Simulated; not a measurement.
## Carriers in La2O3

How do electrons and holes move in La2O3? Find the band edges, their curvature and the transport coefficients against doping.

Program: an electronic-structure code. Level of theory: DFT PBEsol, scalar-relativistic, plane waves, PAW; PAW set soft_1. Results are calculated unless marked as measured.

**1. Starting point**

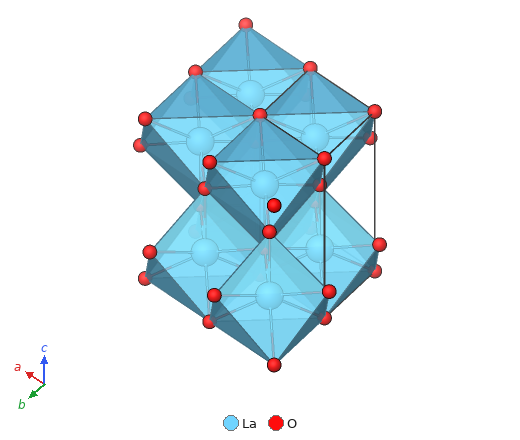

The cell as given, from a free direction (lanthanum blue, oxygen red). 2×2×1 cells are drawn. Bonds to atoms that aren't drawn are left out. Some periodic images of atoms are drawn too.

**2. A first look on a coarse mesh**

A coarse mesh with broad smearing shows cheaply whether there is a gap and how far the cell is from rest. The later settings follow from it.

input.yaml reads:

```yaml
crystal:
  lattice:
    - [3.930777878, 0.0, 0.0]
    - [-1.965388939, 3.404153499, 0.0]
    - [0.0, 0.0, 6.11195352]
  atoms:
    - { symbol: La, position: [0.66666667, 0.33333333, 0.75376432] }
    - { symbol: La, position: [0.33333333, 0.66666667, 0.24623568] }
    - { symbol: O, position: [0.66666667, 0.33333333, 0.35410935] }
    - { symbol: O, position: [0.33333333, 0.66666667, 0.64589065] }
    - { symbol: O, position: [0.0, 0.0, 0.0] }
kpoints:
  mp_grid: { grid: [6, 6, 4] }
hamiltonian:
  xc: pbesol
  pseudopotentials: { kind: paw, paw: { folder: soft_1 }, xc_functional: pbe }
scf:
  occupations: { method: gaussian, width: 0.1 }
output:
  forces: true
  stress: true
  eigenvalues: true
basis:
  ecutwfc: 600.0
```

Command:

```console
$ dft run input.yaml --threads 4 --pin off --max-ram 16384MiB --backend cpu --events-out ev --progress --plain --runs-dir out
```

Numbers of over 12 decimals in the logs are rounded to 6 here.

What it wrote:

```text
Engine: dft, aarch64-unknown-linux-gnu
Pseudopotentials: kind: paw
Pseudopotential: La, paw, valence charge 11, recommended cutoff 420 eV (normal), soft_1/La.paw
Pseudopotential: O, paw, valence charge 6, recommended cutoff 420 eV (normal), soft_1/O.paw
Functional definition: PBEsol
  exchange = pbesol_x
  correlation = pbesol_c
Crystal: 5 atoms, lattice volume = 81.784 Å³
Basis set: ecut = 600 eV, 2743 PW (Γ), exchange–correlation on 64×64×100 points (8 copies of the dense FFT grid, shifted against one another)
Bands: 25, of which v1, the nominal top of the filled ones, is band 20 counted from 1 (19 counted from 0)
Symmetry: 12 space group operations
Space group: P-3m1 (ITA 164), of the structure as read, at distance tolerance 4.3e-5 Å
k-points: 24 of 144
Non-local potential: La, projectors of the file, l = 0: 3, l = 1: 2, l = 2: 2, l = 3: 3
Non-local potential: O, projectors of the file, l = 0: 2, l = 1: 2, l = 2: 1
PAW form: soft (Blöchl's): semilocal exchange-correlation on the pseudo side does not see the compensation charge
PAW frozen core: La, regenerated for the run's functional, and the local potential with it (the file was generated under x = pbe(κ = 0.804, μ = 0.219515), c = pbe(β = 0.066725))
PAW frozen core: O, regenerated for the run's functional, and the local potential with it (the file was generated under x = pbe(κ = 0.804, μ = 0.219515), c = pbe(β = 0.066725))
PAW one-centre angular grid: La, 590 points (default); XC on 64 Gauss nodes
PAW one-centre angular grid: O, 110 points (default); XC on 64 Gauss nodes
Initial density: superposition of atomic densities (chi_scale 0.1, normalization cell, long waves kept (reshape's long-wave potential 0.03 eV rms))
Initial wavefunctions: pseudopotential atomic-orbital guess
Functional: x = pbesol(κ = 0.804, μ = 0.123457), c = pbesol(β = 0.046)
SCF iter   1: F=—  HF=-14015.774054 eV  |F-HF|=—  |Δ(HF+E_count)|=         —  Δρ=7.41e-2  dr2=4.06e0  ethr=3.10e-3  ⟨swp⟩=4.7  Hψ=2594  notcnv=0
preconditioner: auto → Resta (q_TF=auto, 2.422 Å⁻¹)  ε∞=5.6  [insulator: Δε(μ)=2.744 eV  Ē_g=11.526 eV  σ=0.100 eV  W_gap=1.00  n_scr=22 (ndim 8)  ℏωp=24.6 eV  f_vac=0.000  D(μ)=0.00/eV (n_scr^D=0)  ε∞_Penn≈5.6]
SCF iter   2: F=—  HF=-14015.254427 eV  |F-HF|=—  |Δ(HF+E_count)|=   5.20e-1  Δρ=3.51e-2  dr2=1.19e0  ethr=3.10e-3  ⟨swp⟩=5.9  Hψ=1663  notcnv=0  defer=25
SCF iter   3: F=—  HF=-14015.122155 eV  |F-HF|=—  |Δ(HF+E_count)|=   1.32e-1  Δρ=1.63e-2  dr2=2.91e-1  ethr=2.98e-3  ⟨swp⟩=2.9  Hψ=1125  notcnv=0  defer=24
SCF iter   4: F=—  HF=-14015.118040 eV  |F-HF|=—  |Δ(HF+E_count)|=   4.12e-3  Δρ=6.51e-3  dr2=3.54e-2  ethr=7.28e-4  ⟨swp⟩=4.3  Hψ=1144  notcnv=0  defer=24
SCF iter   5: F=—  HF=-14015.116947 eV  |F-HF|=—  |Δ(HF+E_count)|=   1.09e-3  Δρ=3.65e-3  dr2=1.10e-2  ethr=8.84e-5  ⟨swp⟩=3.5  Hψ=1195  notcnv=0  defer=24
SCF iter   6: F=—  HF=-14015.117199 eV  |F-HF|=—  |Δ(HF+E_count)|=   2.52e-4  Δρ=1.10e-3  dr2=9.86e-4  ethr=2.76e-5  ⟨swp⟩=2.0  Hψ=833  notcnv=0
automatic band count: iteration 6 solves 24 bands in place of 25: the levels show a gap, and the empty bands left out lie too high to hold charge; the band table lists the bands solved (type scf.n_extra_bands for more)
SCF iter   7: F=—  HF=-14015.118246 eV  |F-HF|=—  |Δ(HF+E_count)|=   1.05e-3  Δρ=2.45e-4  dr2=6.17e-5  ethr=2.46e-6  ⟨swp⟩=2.0  Hψ=1029  notcnv=0
SCF iter   8: F=—  HF=-14015.118289 eV  |F-HF|=—  |Δ(HF+E_count)|=   4.28e-5  Δρ=4.49e-5  dr2=1.73e-6  ethr=1.54e-7  ⟨swp⟩=2.1  Hψ=1041  notcnv=0
SCF iter   9: F=—  HF=-14015.118290 eV  |F-HF|=—  |Δ(HF+E_count)|=   7.70e-7  Δρ=1.24e-5  dr2=1.48e-7  ethr=4.31e-9  ⟨swp⟩=2.5  Hψ=1063  notcnv=0
SCF iter  10: F=-14015.118290 eV  HF=-14015.118290 eV  |F-HF|=9.59e-10  |Δ(HF+E_count)|=   3.27e-9  Δρ=2.13e-6  dr2=4.65e-9  ethr=2.50e-10  ⟨swp⟩=11.7  Hψ=3448  notcnv=0
SCF 1 converged in 10 iterations: F = -14015.118290 eV  dr2 = 4.65e-9
  greatest PAW one-centre occupation: 0.971 electrons in one spin orbital (limit 2), on the La atom at site 1 (counted from 0), in its partial waves of l = 0
SCF converged after 10 iterations
Free energy (F): -14015.118290 eV
Harris-Foulkes:  -14015.118290 eV  (|F-HF|=9.59e-10)
Internal energy: -14015.118290 eV  (E = F + TS)
E sigma→0 (E₀):  -14015.118290 eV
Fermi energy:    11.362343 eV
--- Per-component energies (eV) ---
  E_band       = -14.490187
  E_kinetic    = 877.992663
  E_local      = -1490.770857  (includes V_loc(G=0)·N_el)
  E_nonlocal   = 335.370669
  E_hartree    = 553.161398
  E_xc         = -498.753153
  E_vxc        = -565.350800  (∫ρ·V_xc dr)
  E_paw        = -11128.121064  (= ΣΔE_a)
  E_vpaw       = -278.056393  (= ΣTr[D̂ρ^β])
  E_aug_tail   = 0.000566  (compensation charges beyond the density's cutoff)
  E_ewald      = -2664.442448
  E_core_change = 0.443936  (= ΣΔE_core)
  E_smearing   = -0.000000  (= −TS)
  E_closure    = 0.000000  (closes the sum)
  Σ components = -14015.118290   (vs F -14015.118290, Δ=0.00e0)
--- Forces (eV/Å), atoms counted from 1 ---
  atom   1  La    -0.00000000    -0.00000000    -0.09148501
  atom   2  La     0.00000000     0.00000000     0.09148501
  atom   3  O      0.00000000     0.00000000     0.00518744
  atom   4  O      0.00000000    -0.00000000    -0.00518744
  atom   5  O      0.00000000     0.00000000     0.00000000
  max |Σ_I F_I| component: 3.35e-17 eV/Å
--- Stress (GPa, compression-positive) ---
       -3.114984      -0.000000      -0.000000
       -0.000000      -3.114984      -0.000000
       -0.000000       0.000000      -2.761682
  P = ⅓ Tr σ = -2.9972 GPa (-29.972 kbar)
--- Band table (eV; the first three rows and the last of 24) ---
  k-point 0: bands = [... 16 lower, 7.7776, 9.0862, 9.0862, 9.3548, 13.6671, 14.0098, 14.0098, 14.5403]
  k-point 1: bands = [... 16 lower, 8.1558, 9.0460, 9.1320, 9.1320, 13.8332, 14.0811, 14.0811, 14.6083]
  k-point 2: bands = [... 16 lower, 8.4484, 8.6593, 9.1850, 9.1850, 14.0934, 14.1468, 14.1468, 14.3769]
  k-point 23: bands = [... 16 lower, 8.8944, 9.1956, 9.1956, 9.2621, 13.6457, 14.2651, 14.3475, 14.3475]
```

The job ended after 2.2 s (4 threads of Arm Neoverse V2, shared host; peak memory 0.45 GiB; 7.9 s of CPU time).

The column dr2 measures how far the density is from self-consistency, as an energy; F and HF (Harris–Foulkes) agree once it is small.

This step gave:

```yaml
free_energy: -14015.1183 eV
pressure: -2.997 GPa
energy_per_atom: -2803.0237 eV
volume_per_atom: 16.36 Å³/atom
vbm_k: 0, -0.5, -0.5
cbm_k: 0.3333, 0.3333, 0
gap_on_the_ground_state_mesh: 3.770 eV
direct_gap_on_the_ground_state_mesh: 3.868 eV
```

Force by atom:

```tsv
atom	x (eV/Å)	y (eV/Å)	z (eV/Å)	size
La1	0.0000	0.0000	-0.0915	0.0915
La2	0.0000	0.0000	0.0915	0.0915
O3	0.0000	0.0000	0.0052	0.0052
O4	0.0000	0.0000	-0.0052	0.0052
O5	0.0000	0.0000	0.0000	0.0000
```

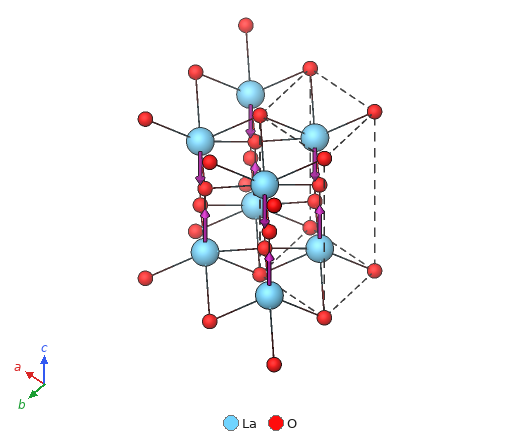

Force as arrows, the longest 0.0915 eV/Å. Bonds to atoms that aren't drawn are left out. 2×2×1 cells are drawn. Some periodic images of atoms are drawn too.

The cell starts stretched (-3.0 GPa), and the mesh shows a gap of 3.77 eV.

**3. Relaxation**

Band edges move by tens of meV for each per cent of volume, so cell and ions are relaxed before anything is read from the bands.

Changes to input.yaml since step 2:

```diff
@@ -17,3 +17,3 @@
 scf:
-  occupations: { method: gaussian, width: 0.1 }
+  occupations: { method: gaussian, width: 0.02 }
 output:
@@ -22,3 +22,12 @@
   eigenvalues: true
+  write_density: true
+  write_potential: true
+  elf: true
+  volumetric_format: npy
 basis:
   ecutwfc: 600.0
+relax:
+  adjacent_minimum: "off"
+  f_tol: 0.005
+  max_steps: 80
+  cell: { stress_tol: 0.05 }
```

What it wrote:

```text
[...]
Crystal: 5 atoms, lattice volume = 81.784 Å³
Basis set: ecut = 600 eV, 2743 PW (Γ), exchange–correlation on 64×64×100 points (8 copies of the dense FFT grid, shifted against one another)
Bands: 25, of which v1, the nominal top of the filled ones, is band 20 counted from 1 (19 counted from 0)
Symmetry: 12 space group operations
[...]
k-points: 24 of 144
[...]
SCF iter   1: F=—  HF=-14015.774055 eV  |F-HF|=—  |Δ(HF+E_count)|=         —  Δρ=7.40e-2  dr2=4.06e0  ethr=3.10e-3  ⟨swp⟩=5.3  Hψ=2665  notcnv=0
[...]
SCF iter  10: F=-14015.118290 eV  HF=-14015.118290 eV  |F-HF|=9.88e-10  |Δ(HF+E_count)|=   2.24e-9  Δρ=2.15e-6  dr2=4.62e-9  ethr=2.50e-10  ⟨swp⟩=20.6  Hψ=5638  notcnv=0
SCF 1 converged in 10 iterations: F = -14015.118290 eV  dr2 = 4.62e-9
[...]
relax step   1: F+E_penalty+E_count = -14015.11828977 eV  Δ(F+E_penalty+E_count) = +0.000e0 eV  max|allowed force component| = 9.149e-2 eV/Å  Δτ_max = 0.0000 Å  P = -2.997 GPa  Ω = 81.784 Å³  (10 SCF iters, dr2 threshold 1.00e-7 eV, accepted)
Crystal: 5 atoms, lattice volume = 76.684 Å³
Basis set: ecut = 600 eV, 2549 PW (Γ), exchange–correlation on 64×64×100 points (8 copies of the dense FFT grid, shifted against one another)
[...]
iter 1 solved again at ethr=1.31e-4 eV; its pass at ethr=3.10e-3 eV (dr2=5.23e-2 eV) is discarded
[...]
SCF iter   8: F=-14015.081376 eV  HF=-14015.081376 eV  |F-HF|=4.05e-8  |Δ(HF+E_count)|=   7.95e-7  Δρ=6.70e-6  dr2=3.47e-8  ethr=1.25e-9  ⟨swp⟩=13.4  Hψ=5134  notcnv=0
SCF 2 converged in 8 iterations: F = -14015.081376 eV  dr2 = 3.47e-8
relax step   2: F+E_penalty+E_count = -14015.08137554 eV  Δ(F+E_penalty+E_count) = +3.691e-2 eV  max|allowed force component| = 3.037e-1 eV/Å  Δτ_max = 0.0347 Å  P = +5.092 GPa  Ω = 76.684 Å³  energy of the carried Pulay correction = +2.269e-4 eV  (8 SCF iters, dr2 threshold 5.00e-7 eV, rejected (line search))
Crystal: 5 atoms, lattice volume = 79.953 Å³
Basis set: ecut = 600 eV, 2659 PW (Γ), exchange–correlation on 64×64×100 points (8 copies of the dense FFT grid, shifted against one another)
[...]
SCF iter  10: F=-14015.136104 eV  HF=-14015.136104 eV  |F-HF|=0.00e0  |Δ(HF+E_count)|=  2.31e-10  Δρ=1.00e-7  dr2=7.74e-12  ethr=1.00e-12  ⟨swp⟩=9.5  Hψ=3662  notcnv=0
SCF 3 converged in 10 iterations: F = -14015.136104 eV  dr2 = 7.74e-12
relax step   3: F+E_penalty+E_count = -14015.13610399 eV  Δ(F+E_penalty+E_count) = -1.781e-2 eV  max|allowed force component| = 2.569e-2 eV/Å  Δτ_max = 0.0049 Å  P = -0.168 GPa  Ω = 79.953 Å³  energy of the carried Pulay correction = +7.981e-5 eV  (10 SCF iters, accepted)
[...]
relax step   4: F+E_penalty+E_count = -14015.13623139 eV  Δ(F+E_penalty+E_count) = -1.274e-4 eV  max|allowed force component| = 1.222e-2 eV/Å  Δτ_max = 0.0011 Å  P = +0.007 GPa  Ω = 79.823 Å³  energy of the carried Pulay correction = +8.553e-5 eV  (5 SCF iters, dr2 threshold 1.86e-7 eV, accepted)
[...]
relax step   5: F+E_penalty+E_count = -14015.13628482 eV  Δ(F+E_penalty+E_count) = -5.343e-5 eV  max|allowed force component| = 1.135e-3 eV/Å  Δτ_max = 0.0013 Å  P = +0.003 GPa  Ω = 79.821 Å³  energy of the carried Pulay correction = +8.560e-5 eV  (6 SCF iters, dr2 threshold 2.28e-8 eV, accepted)
[...]
SCF iter   5: F=-14015.136202 eV  HF=-14015.136202 eV  |F-HF|=9.09e-12  |Δ(HF+E_count)|=  3.64e-11  Δρ=1.58e-7  dr2=2.26e-11  ethr=1.00e-12  ⟨swp⟩=8.2  Hψ=3221  notcnv=0
SCF 6 converged in 5 iterations: F = -14015.136202 eV  dr2 = 2.26e-11
relax step   6: F+E_penalty+E_count = -14015.13620183 eV  Δ(F+E_penalty+E_count) = +8.299e-5 eV  max|allowed force component| = 1.162e-3 eV/Å  Δτ_max = 0.0000 Å  P = +0.003 GPa  Ω = 79.821 Å³  stress off target by 8.81e-3 GPa  SCF on the basis re-selected at this cell (its energy is not comparable with the rows above)  (5 SCF iters)
basis re-selected at this cell: Δ(F+E_penalty+E_count) = +8.299e-5 eV, ΔP = -0.000 GPa vs the last step (what re-selecting the basis moved, of the pressure what is left beyond the Pulay correction that the steps carried, after the strain that the cell walked since its last selection, with what the two solves' SCF thresholds leave and, on support functions, any second-order correction that the steps lacked; it is no m [...]
SCF converged after 5 iterations
Free energy (F): -14015.136202 eV
[...]
Internal energy: -14015.136202 eV  (E = F + TS)
E sigma→0 (E₀):  -14015.136202 eV
Fermi energy:    11.706817 eV
[...]
--- Forces (eV/Å), atoms counted from 1 ---
  atom   1  La     0.00000000     0.00000000     0.00002429
  atom   2  La     0.00000000    -0.00000000    -0.00002429
  atom   3  O     -0.00000000    -0.00000000     0.00116246
  atom   4  O      0.00000000     0.00000000    -0.00116246
  atom   5  O      0.00000000    -0.00000000     0.00000000
  max |Σ_I F_I| component: 5.55e-17 eV/Å
--- Stress (GPa, compression-positive) ---
        0.008234      -0.000000       0.000000
        0.000000       0.008234      -0.000000
        0.000000      -0.000000      -0.008814
  P = ⅓ Tr σ = 0.0026 GPa (0.026 kbar)
--- Band table (eV; the first three rows and the last of 24) ---
  k-point 0: bands = [... 16 lower, 8.0539, 9.3840, 9.3840, 9.6604, 14.0757, 14.3624, 14.3624, 15.0304, ... 1 higher]
  k-point 1: bands = [... 16 lower, 8.4560, 9.3439, 9.4364, 9.4364, 14.2370, 14.4454, 14.4454, 15.0589, ... 1 higher]
  k-point 2: bands = [... 16 lower, 8.7476, 8.9496, 9.4971, 9.4971, 14.5012, 14.5232, 14.5232, 14.8254, ... 1 higher]
  k-point 23: bands = [... 16 lower, 9.2270, 9.5267, 9.5267, 9.6046, 14.0240, 14.6583, 14.7722, 14.7722, ... 1 higher]
--- Relaxed structure (5 steps of the walk, 4 accepted, 1 SCFs on fresh bases) ---
  F+E_penalty+E_count = -14015.13620183 eV   max|allowed force component| = 1.162e-3 eV/Å   (the final SCF, on the basis selected at the relaxed cell)
  cell:  # Å, volume = 79.8214 Å³
    - [3.906176, 0, -9.031221159716927e-18]
    - [-1.953088, 3.382847, 4.5156105798584636e-18]
    - [-1.4042615907101007e-17, 0, 6.040669]
  atoms:
    - { symbol: La, position: [0.666667, 0.333333, 0.754643] }
    - { symbol: La, position: [0.333333, 0.666667, 0.245357] }
    - { symbol: O, position: [0.666667, 0.333333, 0.353940] }
    - { symbol: O, position: [0.333333, 0.666667, 0.646060] }
    - { symbol: O, position: [0, 0, 0] }
```

It took 13 s on 4 threads; peak memory 0.48 GiB.

Step by step:

```tsv
step	energy less that of the first step (eV)	largest force component (eV/Å)	pressure (GPa)	volume (Å³)
1	0.0000	0.0915	-3.00	81.78
2	0.0369	0.3037	5.09	76.68
3	-0.0178	0.0257	-0.17	79.95
4	-0.0179	0.0122	0.01	79.82
5	-0.0180	0.0011	0.00	79.82
6*	-0.0179	0.0012	0.00	79.82
```

Relaxation steps marked * repeat the geometry before them on a plane-wave basis chosen anew for their cell, so energy and pressure can jump there. Relaxation step 2 was tried and not accepted.

The run keeps the 12 symmetry operations that it works with, so distortions that break them were not tested.

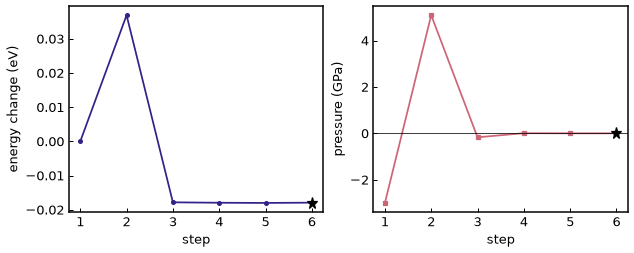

Energy and pressure along the relaxation. Stars mark steps on a basis chosen anew.

```tsv
conventional cell, symmetrised	before	after	change
a (Å)	3.931	3.906	-0.6 %
b (Å)	3.931	3.906	-0.6 %
c (Å)	6.112	6.041	-1.2 %
volume (Å³/atom)	16.36	15.96	-2.4 %
```

Numbers from this step:

```yaml
free_energy: -14015.1362 eV
pressure: 0.002552 GPa
energy_per_atom: -2803.0272 eV
volume_per_atom: 15.96 Å³/atom
gap_on_the_ground_state_mesh: 3.778 eV
direct_gap_on_the_ground_state_mesh: 3.860 eV
```

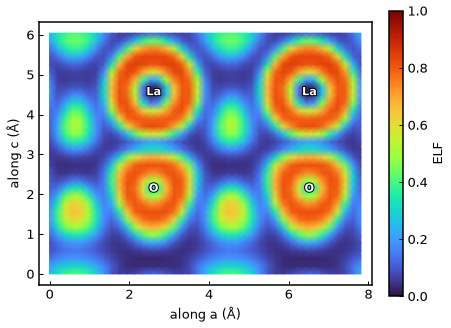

ELF in the ac plane at fractional y = 0.333, with atoms of La and O within 0.2 Å of it. It is the smooth field of the valence electrons, not physical close to the nuclei.

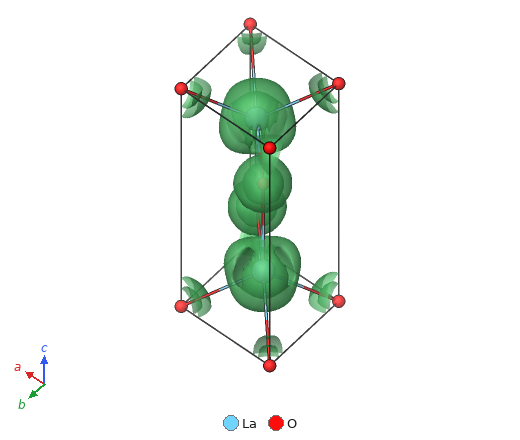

Surface of ELF = 0.8. Bonds to atoms that aren't drawn are left out.

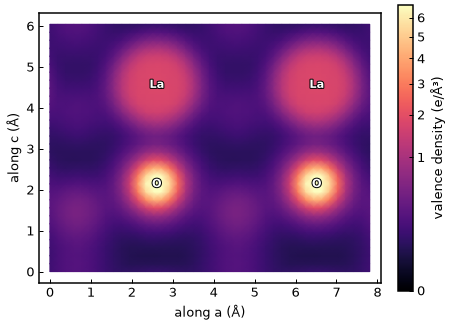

Valence density in the ac plane at fractional y = 0.333, with atoms of La and O within 0.2 Å of it. It is the smooth field of the valence electrons, not physical close to the nuclei. The colour scale is stretched toward low values.

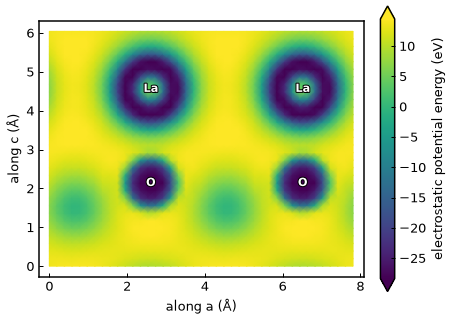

Electrostatic potential energy in the ac plane at fractional y = 0.333, with atoms of La and O within 0.2 Å of it. With pseudopotentials it is smooth inside the atoms' cores, unlike the true potential.

**4. Tighter thresholds**

The runs that follow take small differences, which need a base closer to rest than an ordinary relaxation gives.

input.yaml, the sections that differ from step 3:

```yaml
crystal:
  lattice:
    - [3.9061756403, 0.0, 0.0]
    - [-1.9530878202, 3.3828473361, 0.0]
    - [0.0, 0.0, 6.040668547]
  atoms:
    - { symbol: La, position: [0.6666666667, 0.3333333333, 0.7546432928] }
    - { symbol: La, position: [0.3333333333, 0.6666666667, 0.2453567072] }
    - { symbol: O, position: [0.6666666667, 0.3333333333, 0.3539397783] }
    - { symbol: O, position: [0.3333333333, 0.6666666667, 0.6460602217] }
    - { symbol: O, position: [0.0, 0.0, 0.0] }
scf:
  occupations: { method: fixed }
output:
  forces: true
  stress: true
  eigenvalues: true
relax:
  adjacent_minimum: "off"
  f_tol: 0.001
  max_steps: 60
  cell: { stress_tol: 0.01 }
# kpoints, hamiltonian, basis: as in step 3
```

What it wrote:

```text
[...]
Crystal: 5 atoms, lattice volume = 79.821 Å³
Basis set: ecut = 600 eV, 2659 PW (Γ), exchange–correlation on 64×64×100 points (8 copies of the dense FFT grid, shifted against one another)
Bands: 25, of which v1, the nominal top of the filled ones, is band 20 counted from 1 (19 counted from 0)
Symmetry: 12 space group operations
[...]
k-points: 24 of 144
[...]
cell:  # Å, volume = 79.8219 Å³
    - [3.906377, 2.886911616525539e-11, 0]
    - [-1.953189, 3.383022, 0]
    - [0, 0, 6.040084]
  atoms:
    - { symbol: La, position: [0.666667, 0.333333, 0.754644] }
    - { symbol: La, position: [0.333333, 0.666667, 0.245356] }
    - { symbol: O, position: [0.666667, 0.333333, 0.353953] }
    - { symbol: O, position: [0.333333, 0.666667, 0.646047] }
    - { symbol: O, position: [0, 0, 0] }
[key lines of the parts left out:]
SCF converged after 5 iterations
Free energy (F): -14015.136202 eV
Fermi energy:    9.817874 eV
P = ⅓ Tr σ = -0.0023 GPa (-0.023 kbar)
```

The job ended after 7.2 s (4 threads; peak memory 0.48 GiB; 27 s of CPU time).

Little changed from the start: no atom moved by 0.005 Å and no cell edge by 0.1 %.

Numbers from this step:

| Item | Value |
| --- | --- |
| pressure | -0.002304 GPa |

(Part 1 of 3 ends here.)

[Launcher and loader lines and one remark on files are left out of these logs.]

[Logs are printed without paths, hosts, clocks, repeated set-up lines and the standing remarks that a program may print on its own settings, such as how far it seeks lower states.]

[Hosts, paths, dates, database ids (printed as entryN), source tags and the programs' standing remarks are cut or masked in the printed files.]
